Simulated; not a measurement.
## Run report: HfPbS4, single-point calculation

HfPbS4 (F-43m, 6 atoms in the cell), computed with DFT, PBE, plane waves, PAW, no spin polarisation.

The structure was made by a generator, so it may or may not be a known phase.

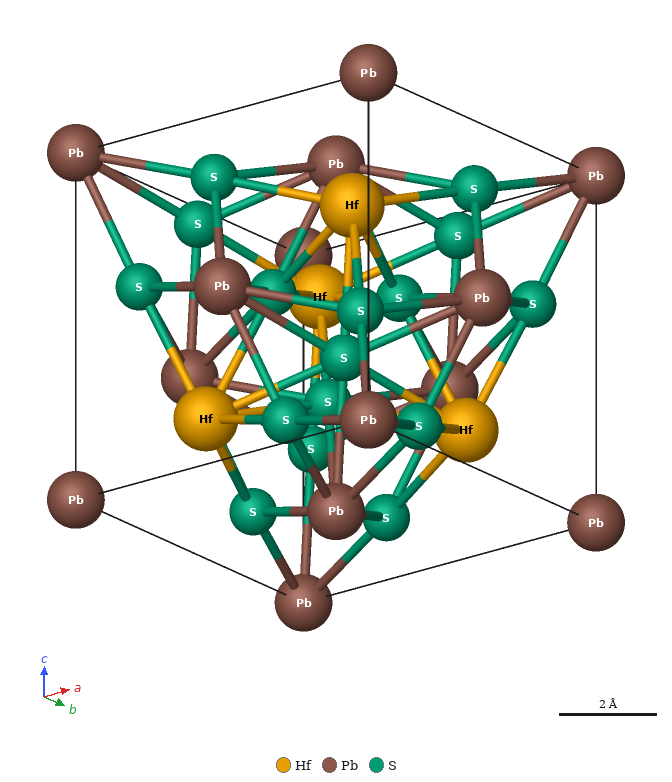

The structure as given in the input (ball-and-stick view of the cell 4 times as large as that of the calculation, set on its symmetry axes, seen at an oblique angle).

Input file
```yaml
crystal:
  lattice:
    - [0.0, 3.8499272348, 3.8499272348]
    - [3.8499272348, 0.0, 3.8499272348]
    - [3.8499272348, 3.8499272348, 0.0]
  atoms:
    - { symbol: Hf, position: [0.75, 0.75, 0.75] }
    - { symbol: Pb, position: [0.0, 0.0, 0.0] }
    - { symbol: S, position: [0.8660425401, 0.37798582, 0.37798582] }
    - { symbol: S, position: [0.37798582, 0.37798582, 0.37798582] }
    - { symbol: S, position: [0.37798582, 0.8660425401, 0.37798582] }
    - { symbol: S, position: [0.37798582, 0.37798582, 0.8660425401] }
basis:
  ecutwfc: 420
kpoints:
  mp_grid: { grid: [8, 8, 8] }
hamiltonian:
  xc: pbe
scf:
  occupations: { method: tetrahedron_uncorrected }
  lower_state_search: standard
output:
  forces: true
  eigenvalues: true
  stress: true
```

Run on 1 thread of Intel Xeon @ 2.90GHz (Ice Lake), 16 GiB of memory available, shared host.

Run as:
```bash
dft run input.yaml --threads 1 --pin off --max-ram 2048MiB --backend cpu --events-out ev --progress --plain --runs-dir out
```

What the program printed
```
Engine: dft, x86_64-unknown-linux-gnu
Pseudopotentials: kind: paw
Pseudopotential: Hf, paw, valence charge 26, recommended cutoff 420 eV (normal), Hf.paw
Pseudopotential: Pb, paw, valence charge 14, recommended cutoff 420 eV (normal), Pb.paw
Pseudopotential: S, paw, valence charge 6, recommended cutoff 420 eV (normal), S.paw
Functional definition: PBE
  parameter kappa = 0.804
  parameter beta = 0.06672455060314922
  exchange = pbe_x(kappa = kappa, mu = beta*pi^2/3)
  correlation = pbe_c(beta = beta)
Crystal: 6 atoms, lattice volume = 114.127 Å³
Basis set: ecut = 420 eV, 2229 PW (Γ), exchange–correlation on 80×80×80 points (8 copies of the dense FFT grid, shifted against one another)
Bands: 39, of which v1, the nominal top of the filled ones, is band 32 counted from 1 (31 counted from 0)
Symmetry: 24 space group operations
Space group: F-43m (ITA 216), of the structure as read, at distance tolerance 4.9e-5 Å
k-points: 29 of 512 (time reversal used)
Non-local potential: Hf, projectors of the file, l = 0: 3, l = 1: 2, l = 2: 2, l = 3: 3
Non-local potential: Pb, projectors of the file, l = 0: 2, l = 1: 2, l = 2: 2, l = 3: 2
Non-local potential: S, projectors of the file, l = 0: 2, l = 1: 2, l = 2: 2
PAW form: soft (Blöchl's): semilocal exchange-correlation on the pseudo side does not see the compensation charge
PAW one-centre angular grid: Hf, 590 points (default); XC on 64 Gauss nodes
PAW one-centre angular grid: Pb, 590 points (default); XC on 64 Gauss nodes
PAW one-centre angular grid: S, 110 points (default); XC on 64 Gauss nodes
Initial density: superposition of atomic densities (neutral atoms: chi_scale 0, normalization atom), corrected by the library's trained network
Initial wavefunctions: pseudopotential atomic-orbital guess
Functional: x = pbe(κ = 0.804, μ = 0.2195149727645171), c = pbe(β = 0.06672455060314922)
SCF iter   1: F=—  HF=-31232.442216 eV  |F-HF|=—  |Δ(HF+E_count)|=         —  Δρ=2.61e-3  dr2=1.14e-2  ethr=1.77e-3  ⟨swp⟩=6.2  Hψ=4360  notcnv=0
preconditioner: auto → Kerker (q_TF=auto, 2.478 Å⁻¹)  [metal: no gap  n_scr=26 (ndim 8)  ℏωp=26.0 eV  f_vac=0.000]
SCF iter   2: F=—  HF=-31232.442793 eV  |F-HF|=—  |Δ(HF+E_count)|=   5.77e-4  Δρ=1.50e-3  dr2=3.32e-3  ethr=1.78e-5  ⟨swp⟩=2.2  Hψ=1906  notcnv=0  defer=54
SCF iter   3: F=—  HF=-31232.442816 eV  |F-HF|=—  |Δ(HF+E_count)|=   2.31e-5  Δρ=5.05e-4  dr2=6.48e-4  ethr=5.19e-6  ⟨swp⟩=2.8  Hψ=1798  notcnv=0  defer=54
SCF iter   4: F=—  HF=-31232.442709 eV  |F-HF|=—  |Δ(HF+E_count)|=   1.07e-4  Δρ=1.76e-4  dr2=4.64e-5  ethr=1.01e-6  ⟨swp⟩=2.2  Hψ=2132  notcnv=0  defer=54
SCF iter   5: F=—  HF=-31232.442688 eV  |F-HF|=—  |Δ(HF+E_count)|=   2.14e-5  Δρ=9.84e-5  dr2=9.00e-6  ethr=7.24e-8  ⟨swp⟩=2.1  Hψ=2157  notcnv=0  defer=54
SCF iter   6: F=—  HF=-31232.442688 eV  |F-HF|=—  |Δ(HF+E_count)|=   5.07e-7  Δρ=1.96e-5  dr2=4.29e-7  ethr=1.41e-8  ⟨swp⟩=2.9  Hψ=2088  notcnv=0  defer=54
SCF iter   7: F=-31232.442688 eV  HF=-31232.442688 eV  |F-HF|=1.26e-8  |Δ(HF+E_count)|=   1.35e-7  Δρ=4.65e-6  dr2=3.07e-8  ethr=1.56e-10  ⟨swp⟩=6.1  Hψ=4779  notcnv=0
SCF 1 converged in 7 iterations: F = -31232.442688 eV  dr2 = 3.07e-8
  greatest PAW one-centre occupation: 0.998 electrons in one spin orbital (limit 2), on the Hf atom at site 0 (counted from 0), in its partial waves of l = 3
SCF converged after 7 iterations
Free energy (F): -31232.442688 eV
Harris-Foulkes:  -31232.442688 eV  (|F-HF|=1.26e-8)
Internal energy: -31232.442087 eV  (E = F + TS)
E sigma→0 (E₀):  -31232.442688 eV
Entropy (-TS):   -0.000601 eV (-0.100 meV/atom)
Fermi energy:    12.491759 eV
--- Per-component energies (eV) ---
  E_band       = -85.383706
  E_kinetic    = 1128.009712
  E_local      = -7867.225312  (includes V_loc(G=0)·N_el)
  E_nonlocal   = -778.111761
  E_hartree    = 3549.748196
  E_xc         = -904.865273
  E_vxc        = -743.073244  (∫ρ·V_xc dr)
  E_paw        = -19730.691532  (= ΣΔE_a)
  E_vpaw       = 1075.513558  (= ΣTr[D̂ρ^β])
  E_aug_tail   = 0.000050  (compensation charges beyond the density's cutoff)
  E_ewald      = -6629.306167
  E_smearing   = -0.000601  (= −TS)
  E_closure    = -0.000000  (closes the sum)
  Σ components = -31232.442688   (vs F -31232.442688, Δ=0.00e0)
--- Forces (eV/Å), atoms counted from 1 ---
  atom   1  Hf     0.00000000    -0.00000000     0.00000000
  atom   2  Pb     0.00000000     0.00000000    -0.00000000
  atom   3  S     -0.01351055     0.01351055     0.01351055
  atom   4  S     -0.01351055    -0.01351055    -0.01351055
  atom   5  S      0.01351055    -0.01351055     0.01351055
  atom   6  S      0.01351055     0.01351055    -0.01351055
  max |Σ_I F_I| component: 1.20e-16 eV/Å
--- Stress (GPa, compression-positive) ---
        0.233518      -0.000000       0.000000
        0.000000       0.233518      -0.000000
        0.000000      -0.000000       0.233518
  P = ⅓ Tr σ = 0.2335 GPa (2.335 kbar)
--- Band table (eV; the first three rows and the last of 29) ---
  k-point 0: bands = ["-51.3395", "-19.8869", "-19.8869", "-19.8869", "-4.4550", "-4.4550", "-4.4550", "-4.4378", "-4.4378", "-3.8354", "-1.3347", "-1.3347", "-1.3347", "-1.3222", "-1.3222", "-1.3222", "-1.3149", "0.3787", "0.3787", "0.3787", "3.8625", "5.1050", "6.1695", "6.1695", "6.1695", "7.5671", "7.5671", "11.8369", "11.8369", "11.8369", "12.9424", "12.9424", "12.9424", "13.4302", "14.3103", "14.3103", "14.3103", "14.7688", "14.7688"]
  k-point 1: bands = ["-51.3395", "-19.8872", "-19.8869", "-19.8869", "-4.4576", "-4.4547", "-4.4547", "-4.4383", "-4.4383", "-3.7513", "-1.3352", "-1.3343", "-1.3343", "-1.3224", "-1.3224", "-1.3222", "-1.3147", "0.0986", "0.3632", "0.3632", "3.9759", "4.9653", "6.2551", "6.2551", "6.7034", "7.5962", "7.5962", "11.2570", "11.8341", "11.8341", "12.6260", "12.6260", "12.9531", "13.6002", "14.0604", "14.1414", "14.1414", "14.7747", "14.7747"]
  k-point 2: bands = ["-51.3395", "-19.8879", "-19.8870", "-19.8870", "-4.4637", "-4.4542", "-4.4542", "-4.4392", "-4.4392", "-3.5143", "-1.3370", "-1.3330", "-1.3330", "-1.3229", "-1.3229", "-1.3222", "-1.3142", "-0.5163", "0.3265", "0.3265", "3.8814", "5.3233", "6.4428", "6.4428", "7.5415", "7.7570", "7.7570", "10.8812", "11.2122", "11.2122", "12.4118", "12.6684", "12.6684", "12.9793", "13.8454", "13.8454", "14.1957", "14.7336", "14.7336"]
  k-point 28: bands = ["-51.3395", "-19.8883", "-19.8881", "-19.8876", "-4.4782", "-4.4732", "-4.4493", "-4.4418", "-4.4403", "-2.4193", "-1.8783", "-1.3314", "-1.3298", "-1.3294", "-1.3250", "-1.3242", "-1.3227", "-1.3133", "-0.0196", "0.0120", "3.6019", "6.5412", "6.6515", "6.8617", "8.7808", "8.9908", "9.1135", "9.4596", "9.7414", "11.3489", "11.5750", "11.8266", "12.3113", "12.6598", "13.3321", "14.0573", "14.1362", "14.5092", "14.9449"]
```

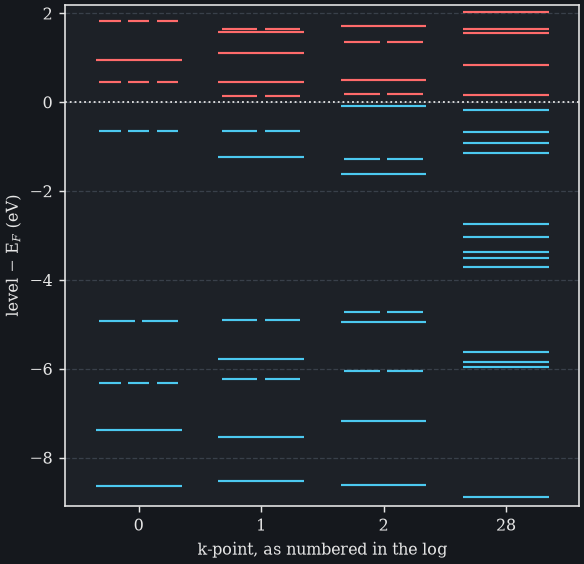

Kohn–Sham levels near the Fermi level (dotted) at the few k-points that the log prints; levels within 0.02 eV of each other stand side by side. The system is metallic on the full mesh.

Key numbers

- outcome: converged
- space group (tolerance 0.01 Å): F-43m (216)
- electrons treated: 64
- free energy: −31232.4427 eV
- Fermi energy: 12.492 eV
- gap on the k-point mesh: none (metallic)
- pressure: 0.23 GPa
- largest force (length of the vector): 0.023 eV/Å
- wall time: 14 s
- peak memory: 0.46 GiB

Remarks

Settings chosen away from the usual ones: scf.occupations.width removed; scf.occupations.method set to tetrahedron_uncorrected (from gaussian); scf.lower_state_search set to standard. Spin–orbit coupling is left out, which matters for Hf and Pb.
